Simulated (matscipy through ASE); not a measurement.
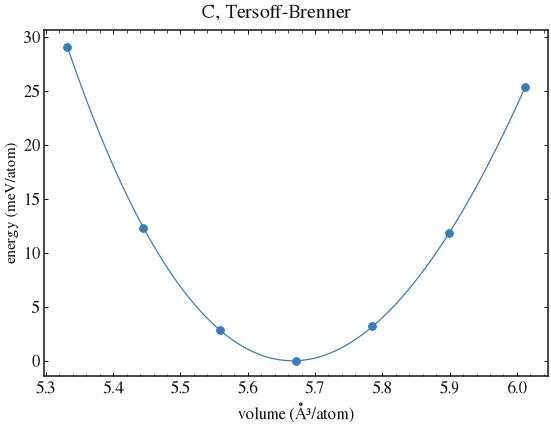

The plot gives the computed energy against volume for C, space group Fd-3m (No. 227).

Cell as given: a = 2.522 Å, b = 2.522 Å, c = 2.522 Å, α = 60.00°, β = 60.00°, γ = 60.00°; 2 atoms.

How it was computed, with matscipy through ASE ASE 3.29.0, matscipy 1.3.0: interatomic potential or force field; energies at scaled volumes of the given cell, shape and fractions fixed unless a setting frees them, counted from the fit's minimum, third-order Birch-Murnaghan fit.

method Tersoff-Brenner; potentials Tersoff_PRB_39_5566_Si_C.

### How stiff is the solid, and where is its volume at rest?

A third-order Birch–Murnaghan fit gives V0 = 5.67 Å³/atom, B0 = 426 GPa and B′ = 3.9.

Cost: the calculation behind this took 1.7 s of wall time on one thread of Arm Neoverse V1. The host was shared, so the time is rough.
